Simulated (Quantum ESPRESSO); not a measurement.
**W₂B₅: band-structure run (part 1 of 2)**

System: W₂B₅ (R-3m, 7 atoms in the cell).
Method: Kohn-Sham DFT of a periodic cell, r2SCAN, SG15 PBE 1.2, no spin polarisation (Quantum ESPRESSO 7.5).

The structure derives from an entry of the Crystallography Open Database.

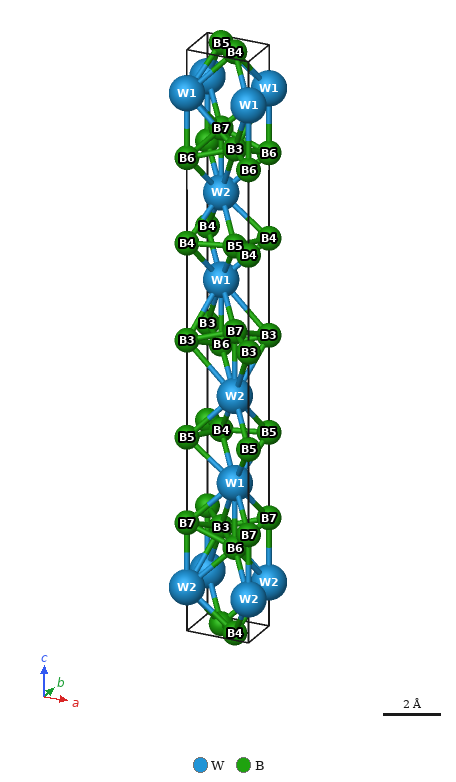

Fig. 1: The input geometry (ball-and-stick view of the cell 3 times as large as that of the calculation, set on its symmetry axes, seen slightly off an axis; atoms are numbered from 1 in the order of the input). An atom can appear more than once, as a periodic image.

## Key numbers

```tsv
quantity	value
outcome	converged
space group (tolerance 0.01 Å)	R-3m (166)
electrons treated	71
free energy	−15153.8177 eV
Fermi energy	28.417 eV
gap on the k-point mesh	none (metallic)
pressure	14.81 GPa
largest force (length of the vector)	0.690 eV/Å
hardware	4 threads of Intel Xeon @ 2.90GHz (Ice Lake), 192 GiB of memory available, shared host
wall time	39 min (CPU time 2.6 h)
peak memory	0.6 GiB
```

## Remarks

Further notes kept with the run: potentials made for another functional. Points of doubt noted for this run: coarse mesh; potentials made for another functional. Spin–orbit coupling is left out, which matters for W. The k-point mesh is coarse for a cell of this size, so the results may not be converged.

## Input
```
&CONTROL
  calculation = 'scf'
  prefix = 'pwscf'
  outdir = './tmp'
  pseudo_dir = './pseudo'
  tprnfor = .true.
  tstress = .true.
  disk_io = 'low'
/
&SYSTEM
  ibrav = 0
  celldm(1) = 8
  nat = 7
  ntyp = 2
  ecutwfc = 75
  nbnd = 47
  input_dft = 'r2scan'
  occupations = 'smearing'
  smearing = 'fd'
  degauss = 0.00367493
  nosym = .true.
/
&ELECTRONS
  conv_thr = 1d-08
  electron_maxstep = 120
  mixing_beta = 0.5
/
ATOMIC_SPECIES
W    183.8400 W_ONCV_PBE-1.2.upf
B     10.8100 B_ONCV_PBE-1.2.upf
CELL_PARAMETERS alat
  0.3556228350780   0.2053189395705   1.6479986578586
 -0.3556228350780   0.2053189395705   1.6479986578586
  0.0000000000000  -0.4106378791175   1.6479986578586
ATOMIC_POSITIONS crystal
W      0.9250000000    0.9250000000    0.9250000000
W      0.0750000000    0.0750000000    0.0750000000
B      0.5000000000    0.5000000000    0.5000000000
B      0.6670000000    0.6670000000    0.6670000000
B      0.3330000000    0.3330000000    0.3330000000
B      0.8140000000    0.8140000000    0.8140000000
B      0.1860000000    0.1860000000    0.1860000000
K_POINTS automatic
4 4 4 0 0 0
```

## File bands.in
```
&CONTROL
  calculation = 'bands'
  prefix = 'pwscf'
  outdir = './tmp'
  pseudo_dir = './pseudo'
  disk_io = 'low'
  verbosity = 'high'
/
&SYSTEM
  ibrav = 0
  celldm(1) = 8
  nat = 7
  ntyp = 2
  ecutwfc = 75
  nbnd = 47
  input_dft = 'r2scan'
  occupations = 'smearing'
  smearing = 'fd'
  degauss = 0.00367493
  nosym = .true.
/
&ELECTRONS
  conv_thr = 1d-08
  electron_maxstep = 120
  mixing_beta = 0.5
  diago_full_acc = .true.
  startingwfc = 'random'
/
ATOMIC_SPECIES
W    183.8400 W_ONCV_PBE-1.2.upf
B     10.8100 B_ONCV_PBE-1.2.upf
CELL_PARAMETERS alat
  0.3556228350780   0.2053189395705   1.6479986578586
 -0.3556228350780   0.2053189395705   1.6479986578586
  0.0000000000000  -0.4106378791175   1.6479986578586
ATOMIC_POSITIONS crystal
W      0.9250000000    0.9250000000    0.9250000000
W      0.0750000000    0.0750000000    0.0750000000
B      0.5000000000    0.5000000000    0.5000000000
B      0.6670000000    0.6670000000    0.6670000000
B      0.3330000000    0.3330000000    0.3330000000
B      0.8140000000    0.8140000000    0.8140000000
B      0.1860000000    0.1860000000    0.1860000000
K_POINTS crystal
60
 0.0000000000  0.0000000000  0.0000000000 1
 0.0555555556  0.0000000000  0.0000000000 1
 0.1111111111  0.0000000000  0.0000000000 1
 0.1666666667  0.0000000000  0.0000000000 1
 0.2222222222  0.0000000000  0.0000000000 1
 0.2777777778  0.0000000000  0.0000000000 1
 0.3333333333  0.0000000000  0.0000000000 1
 0.3888888889  0.0000000000  0.0000000000 1
 0.4444444444  0.0000000000  0.0000000000 1
 0.5000000000  0.0000000000  0.0000000000 1
 0.5000000000  0.0354029173 -0.0354029173 1
 0.5000000000  0.0708058346 -0.0708058346 1
 0.5000000000  0.1062087519 -0.1062087519 1
 0.5000000000  0.1416116693 -0.1416116693 1
 0.5000000000  0.1770145866 -0.1770145866 1
 0.8229854134  0.5000000000  0.1770145866 1
 0.7906868721  0.5000000000  0.2093131279 1
 0.7583883307  0.5000000000  0.2416116693 1
 0.7260897894  0.5000000000  0.2739102106 1
 0.6937912481  0.5000000000  0.3062087519 1
 0.6614927067  0.5000000000  0.3385072933 1
 0.6291941654  0.5000000000  0.3708058346 1
 0.5968956240  0.5000000000  0.4031043760 1
 0.5645970827  0.5000000000  0.4354029173 1
 0.5322985413  0.5000000000  0.4677014587 1
 0.5000000000  0.5000000000  0.5000000000 1
 0.3333333333  0.3333333333  0.3333333333 1
 0.1666666667  0.1666666667  0.1666666667 1
 0.0000000000  0.0000000000  0.0000000000 1
 0.0307733903  0.0000000000 -0.0307733903 1
 0.0615467806  0.0000000000 -0.0615467806 1
 0.0923201709  0.0000000000 -0.0923201709 1
 0.1230935612  0.0000000000 -0.1230935612 1
 0.1538669515  0.0000000000 -0.1538669515 1
 0.1846403418  0.0000000000 -0.1846403418 1
 0.2154137321  0.0000000000 -0.2154137321 1
 0.2461871224  0.0000000000 -0.2461871224 1
 0.2769605127  0.0000000000 -0.2769605127 1
 0.3077339030  0.0000000000 -0.3077339030 1
 0.3385072933  0.0000000000 -0.3385072933 1
 0.6614927067  0.3385072933  0.0000000000 1
 0.6291941654  0.3708058346  0.0000000000 1
 0.5968956240  0.4031043760  0.0000000000 1
 0.5645970827  0.4354029173  0.0000000000 1
 0.5322985413  0.4677014587  0.0000000000 1
 0.5000000000  0.5000000000  0.0000000000 1
 0.6614927067  0.6614927067  0.1770145866 1
 0.6453434360  0.6453434360  0.2093131279 1
 0.6291941654  0.6291941654  0.2416116693 1
 0.6130448947  0.6130448947  0.2739102106 1
 0.5968956240  0.5968956240  0.3062087519 1
 0.5807463534  0.5807463534  0.3385072933 1
 0.5645970827  0.5645970827  0.3708058346 1
 0.5484478120  0.5484478120  0.4031043760 1
 0.5322985413  0.5322985413  0.4354029173 1
 0.5161492707  0.5161492707  0.4677014587 1
 0.5000000000  0.5000000000  0.5000000000 1
 0.5000000000  0.0000000000  0.0000000000 1
 0.6614927067  0.1692536466  0.1692536466 1
 0.8229854134  0.3385072933  0.3385072933 1
```

Command:
```bash
OMP_NUM_THREADS=1 mpirun -n 4 pw.x -nk 2 -in pw.in > pw.out
OMP_NUM_THREADS=1 mpirun -n 4 pw.x -nk 4 -in bands.in > bands.out
```

## Log
```
This program is part of the open-source Quantum ESPRESSO suite
     for quantum simulation of materials; please cite
         "P. Giannozzi et al., J. Phys.:Condens. Matter 21 395502 (2009);
         "P. Giannozzi et al., J. Phys.:Condens. Matter 29 465901 (2017);
         "P. Giannozzi et al., J. Chem. Phys. 152 154105 (2020);
          URL
     in publications or presentations arising from this work. More details at

     IMPORTANT: XC functional enforced from input :
     Exchange-correlation= R2SCAN
                           (   0   0   0   0   0 497 498)
     Any further DFT definition will be discarded
     Please, verify this is what you really want

     K-points division:     npool     =       2
     Subspace diagonalization in iterative solution of the eigenvalue problem:
     a serial algorithm will be used

     --------------------
     sticks:   dense  smooth     PW     G-vecs:    dense   smooth      PW
     Min         903     903    278                16230    16230    2780
     Max         904     904    279                16231    16231    2781
     Sum        1807    1807    557                32461    32461    5561

     Using Slab Decomposition

     bravais-lattice index     =            0
     lattice parameter (alat)  =       8.0000  a.u.
     unit-cell volume          =     369.6551 (a.u.)^3
     number of atoms/cell      =            7
     number of atomic types    =            2
     number of electrons       =        71.00
     number of Kohn-Sham states=           47
     kinetic-energy cutoff     =      75.0000  Ry
     charge density cutoff     =     300.0000  Ry
     scf convergence threshold =      1.0E-08
     mixing beta               =       0.5000
     number of iterations used =            8  plain     mixing
     Exchange-correlation= R2SCAN
                           (   0   0   0   0   0 497 498)

     celldm(1)=   8.000000  celldm(2)=   0.000000  celldm(3)=   0.000000
     celldm(4)=   0.000000  celldm(5)=   0.000000  celldm(6)=   0.000000

     crystal axes: (cart. coord. in units of alat)
               a(1) = (   0.355623   0.205319   1.647999 )
               a(2) = (  -0.355623   0.205319   1.647999 )
               a(3) = (   0.000000  -0.410638   1.647999 )

     reciprocal axes: (cart. coord. in units 2 pi/alat)
               b(1) = (  1.405984  0.811745  0.202266 )
               b(2) = ( -1.405984  0.811745  0.202266 )
               b(3) = (  0.000000 -1.623490  0.202266 )

     PseudoPot. # 1 for W  read from file:
     W_ONCV_PBE-1.2.upf
     Pseudo is Norm-conserving, Zval = 28.0
     Generated using ONCVPSP code by D. R. Hamann
     Using radial grid of  602 points,  8 beta functions with:
                l(1) =   0
                l(2) =   0
                l(3) =   1
                l(4) =   1
                l(5) =   2
                l(6) =   2
                l(7) =   3
                l(8) =   3

     PseudoPot. # 2 for B  read from file:
     B_ONCV_PBE-1.2.upf
     Pseudo is Norm-conserving, Zval =  3.0
     Generated using ONCVPSP code by D. R. Hamann
     Using radial grid of  602 points,  4 beta functions with:
                l(1) =   0
                l(2) =   0
                l(3) =   1
                l(4) =   1

     atomic species   valence    mass     pseudopotential
     W                28.00   183.84000     W ( 1.00)
     B                 3.00    10.81000     B ( 1.00)

     No symmetry found

   Cartesian axes

     site n.     atom                  positions (alat units)
         1        W      tau(   1) = (  -0.0000000   0.0000000   4.5731963  )
         2        W      tau(   2) = (   0.0000000   0.0000000   0.3707997  )
         3        B      tau(   3) = (   0.0000000   0.0000000   2.4719980  )
         4        B      tau(   4) = (   0.0000000   0.0000000   3.2976453  )
         5        B      tau(   5) = (   0.0000000   0.0000000   1.6463507  )
         6        B      tau(   6) = (   0.0000000   0.0000000   4.0244127  )
         7        B      tau(   7) = (   0.0000000   0.0000000   0.9195833  )

     number of k points=    36  Fermi-Dirac smearing, width (Ry)=  0.0037
                       cart. coord. in units 2pi/alat
        k(    1) = (   0.0000000   0.0000000   0.0000000), wk =   0.0312500
        k(    2) = (   0.0000000  -0.4058726   0.0505664), wk =   0.0625000
        k(    3) = (  -0.0000000   0.8117452  -0.1011328), wk =   0.0312500
        k(    4) = (  -0.3514960   0.2029363   0.0505664), wk =   0.0625000
        k(    5) = (  -0.3514960  -0.2029363   0.1011328), wk =   0.0625000
        k(    6) = (  -0.3514960   1.0146815  -0.0505664), wk =   0.0625000
        k(    7) = (  -0.3514960   0.6088089  -0.0000000), wk =   0.0625000
        k(    8) = (   0.7029920  -0.4058726  -0.1011328), wk =   0.0312500
        k(    9) = (   0.7029920  -0.8117452  -0.0505664), wk =   0.0625000
        k(   10) = (   0.7029920   0.4058726  -0.2022655), wk =   0.0312500
        k(   11) = (   0.3514960   0.2029363   0.0505664), wk =   0.0625000
        k(   12) = (   0.3514960  -0.2029363   0.1011328), wk =   0.0625000
        k(   13) = (   0.3514960   1.0146815  -0.0505664), wk =   0.0625000
        k(   14) = (   0.3514960   0.6088089  -0.0000000), wk =   0.0625000
        k(   15) = (   0.0000000   0.4058726   0.1011328), wk =   0.0625000
        k(   16) = (   0.0000000   0.0000000   0.1516992), wk =   0.0625000
        k(   17) = (  -0.0000000   1.2176178  -0.0000000), wk =   0.0625000
        k(   18) = (  -0.0000000   0.8117452   0.0505664), wk =   0.0625000
        k(   19) = (   1.0544880  -0.2029363  -0.0505664), wk =   0.0625000
        k(   20) = (   1.0544880  -0.6088089   0.0000000), wk =   0.0625000
        k(   21) = (   1.0544880   0.6088089  -0.1516992), wk =   0.0625000
        k(   22) = (   1.0544880   0.2029363  -0.1011328), wk =   0.0625000
        k(   23) = (   0.7029920   0.0000000   0.0000000), wk =   0.0625000
        k(   24) = (   0.7029920  -0.4058726   0.0505664), wk =   0.0625000
        k(   25) = (   0.7029920   0.8117452  -0.1011328), wk =   0.0625000
        k(   26) = (   0.7029920   0.4058726  -0.0505664), wk =   0.0625000
        k(   27) = (  -0.7029920  -0.4058726  -0.1011328), wk =   0.0312500
        k(   28) = (  -0.7029920  -0.8117452  -0.0505664), wk =   0.0625000
        k(   29) = (  -0.7029920   0.4058726  -0.2022655), wk =   0.0312500
        k(   30) = (  -1.0544880  -0.2029363  -0.0505664), wk =   0.0625000
        k(   31) = (  -1.0544880  -0.6088089   0.0000000), wk =   0.0625000
        k(   32) = (  -1.0544880   0.6088089  -0.1516992), wk =   0.0625000
        k(   33) = (  -1.0544880   0.2029363  -0.1011328), wk =   0.0625000
        k(   34) = (   0.0000000  -0.8117452  -0.2022655), wk =   0.0312500
        k(   35) = (   0.0000000  -1.2176178  -0.1516992), wk =   0.0625000
        k(   36) = (  -0.0000000   0.0000000  -0.3033983), wk =   0.0312500

     Dense  grid:    32461 G-vectors     FFT dimensions: (  75,  75,  75)

     WARNING: libxc functional with ID  497 depends
      on external parameters: check the user_guide of
      QE if you need to modify them or to check their
      default values.

     WARNING: libxc functional with ID  498 depends
      on external parameters: check the user_guide of
      QE if you need to modify them or to check their
      default values.

     Initial potential from superposition of free atoms

     starting charge      70.7804, renormalised to      71.0000
     Starting wfcs are random

     Self-consistent Calculation

     iteration #  1     ecut=    75.00 Ry     beta= 0.50
     Davidson diagonalization with overlap
     ethr =  1.00E-02,  avg # of iterations = 11.5

     total energy              =   -1112.99781057 Ry
     estimated scf accuracy    <      93.40553620 Ry

     iteration #  2     ecut=    75.00 Ry     beta= 0.50
     Davidson diagonalization with overlap
     ethr =  1.00E-02,  avg # of iterations =  1.7

     total energy              =   -1112.64605080 Ry
     estimated scf accuracy    <      36.45351444 Ry

     iteration #  3     ecut=    75.00 Ry     beta= 0.50
     Davidson diagonalization with overlap
     ethr =  1.00E-02,  avg # of iterations =  4.3

     total energy              =   -1103.36464685 Ry
     estimated scf accuracy    <      69.82484324 Ry

     iteration #  4     ecut=    75.00 Ry     beta= 0.50
     Davidson diagonalization with overlap
     ethr =  1.00E-02,  avg # of iterations =  4.6

     total energy              =   -1112.74689326 Ry
     estimated scf accuracy    <      14.86028008 Ry

     iteration #  5     ecut=    75.00 Ry     beta= 0.50
     Davidson diagonalization with overlap
     ethr =  1.00E-02,  avg # of iterations =  1.9

     total energy              =   -1113.76776907 Ry
     estimated scf accuracy    <       0.31641795 Ry

     iteration #  6     ecut=    75.00 Ry     beta= 0.50
     Davidson diagonalization with overlap
     ethr =  4.46E-04,  avg # of iterations =  5.9

     total energy              =   -1113.78645000 Ry
     estimated scf accuracy    <       0.05956713 Ry

     iteration #  7     ecut=    75.00 Ry     beta= 0.50
     Davidson diagonalization with overlap
     ethr =  8.39E-05,  avg # of iterations =  3.6

     total energy              =   -1113.78622220 Ry
     estimated scf accuracy    <       0.04170119 Ry

     iteration #  8     ecut=    75.00 Ry     beta= 0.50
     Davidson diagonalization with overlap
     ethr =  5.87E-05,  avg # of iterations =  1.1

     total energy              =   -1113.78399165 Ry
     estimated scf accuracy    <       0.02851360 Ry

     iteration #  9     ecut=    75.00 Ry     beta= 0.50
     Davidson diagonalization with overlap
     ethr =  4.02E-05,  avg # of iterations =  3.8

     total energy              =   -1113.78505200 Ry
     estimated scf accuracy    <       0.00128311 Ry

     iteration # 10     ecut=    75.00 Ry     beta= 0.50
     Davidson diagonalization with overlap
     ethr =  1.81E-06,  avg # of iterations =  6.3

     total energy              =   -1113.78503186 Ry
     estimated scf accuracy    <       0.00054026 Ry

     iteration # 11     ecut=    75.00 Ry     beta= 0.50
     Davidson diagonalization with overlap
     ethr =  7.61E-07,  avg # of iterations =  1.3

     total energy              =   -1113.78505157 Ry
     estimated scf accuracy    <       0.00011082 Ry

     iteration # 12     ecut=    75.00 Ry     beta= 0.50
     Davidson diagonalization with overlap
     ethr =  1.56E-07,  avg # of iterations =  1.4

     total energy              =   -1113.78505535 Ry
     estimated scf accuracy    <       0.00000324 Ry

     iteration # 13     ecut=    75.00 Ry     beta= 0.50
     Davidson diagonalization with overlap
     ethr =  4.56E-09,  avg # of iterations =  3.1

     total energy              =   -1113.78505581 Ry
     estimated scf accuracy    <       0.00000061 Ry

     iteration # 14     ecut=    75.00 Ry     beta= 0.50
     Davidson diagonalization with overlap
     ethr =  8.62E-10,  avg # of iterations =  1.4

     total energy              =   -1113.78505583 Ry
     estimated scf accuracy    <       0.00000029 Ry

     iteration # 15     ecut=    75.00 Ry     beta= 0.50
     Davidson diagonalization with overlap
     ethr =  4.13E-10,  avg # of iterations =  1.0

     total energy              =   -1113.78505583 Ry
     estimated scf accuracy    <       0.00000002 Ry

     iteration # 16     ecut=    75.00 Ry     beta= 0.50
     Davidson diagonalization with overlap
     ethr =  2.49E-11,  avg # of iterations =  2.7

     End of self-consistent calculation

          k = 0.0000 0.0000 0.0000 (  4081 PWs)   bands (ev):

   -48.0848 -48.0785 -12.4275 -12.2385 -11.7498 -11.7498 -11.7363 -11.7363
     0.3743   0.3810   0.4032   0.4032   0.4072   0.4072   0.4359   0.4359
     0.4379   0.4379   0.5545   0.5546   0.5970   0.5971   9.6146  13.2218
    16.5310  21.7309  22.0441  23.3791  23.3791  23.9222  23.9222  25.0370
    25.0370  26.3867  26.3867  26.8987  28.0252  28.0252  29.5174  29.5174
    30.7129  31.4310  31.4310  33.3424  33.7172  35.7824  36.0014

          k = 0.0000-0.4059 0.0506 (  4046 PWs)   bands (ev):

   -48.0651 -48.0590 -12.3647 -12.1915 -12.0504 -12.0295 -11.8194 -11.8045
     0.3804   0.3870   0.3941   0.3996   0.4011   0.4054   0.4349   0.4368
     0.4422   0.4439   0.5671   0.5672   0.5820   0.5822  10.7590  14.0074
    18.2607  18.7279  20.5691  20.8107  21.8787  22.6634  22.6791  23.5758
    24.9328  26.9380  27.3179  28.0888  29.5814  29.9194  30.0004  31.2467
    31.5066  32.6880  32.7036  33.9090  35.9778  36.1497  37.1103

          k =-0.0000 0.8117-0.1011 (  4062 PWs)   bands (ev):

   -48.0454 -48.0394 -12.3386 -12.3131 -12.2989 -12.1443 -11.8881 -11.8720
     0.3851   0.3860   0.3924   0.3928   0.3988   0.4032   0.4347   0.4366
     0.4488   0.4499   0.5679   0.5683   0.5800   0.5801  13.6713  13.8629
    16.1875  17.3183  19.5594  20.4563  21.0796  21.7084  22.5988  23.3790
    23.9887  27.4515  29.2331  29.5478  29.9462  30.7723  31.1044  31.7184
    32.0150  33.5116  34.3230  34.9134  35.4793  36.9434  37.6674

          k =-0.3515 0.2029 0.0506 (  4046 PWs)   bands (ev):

   -48.0651 -48.0590 -12.3647 -12.1915 -12.0504 -12.0295 -11.8194 -11.8045
     0.3804   0.3870   0.3941   0.3996   0.4011   0.4054   0.4349   0.4368
     0.4422   0.4439   0.5671   0.5672   0.5820   0.5822  10.7590  14.0074
    18.2607  18.7279  20.5691  20.8107  21.8787  22.6634  22.6791  23.5758
    24.9328  26.9380  27.3179  28.0888  29.5814  29.9194  30.0004  31.2467
    31.5066  32.6880  32.7036  33.9090  35.9778  36.1498  37.1102

          k =-0.3515-0.2029 0.1011 (  4048 PWs)   bands (ev):

   -48.0651 -48.0590 -12.3610 -12.1954 -12.0493 -12.0305 -11.8208 -11.8032
     0.3805   0.3869   0.3944   0.3993   0.4005   0.4060   0.4348   0.4369
     0.4422   0.4438   0.5671   0.5672   0.5820   0.5822  10.7822  13.9560
    18.3523  18.6814  20.5924  20.7348  21.5748  22.7974  23.0286  23.5658
    24.8100  27.2455  27.7141  27.9963  28.7437  29.1034  31.1142  31.5108
    31.5758  31.9661  32.7800  33.7750  35.5702  36.3840  37.7041
```
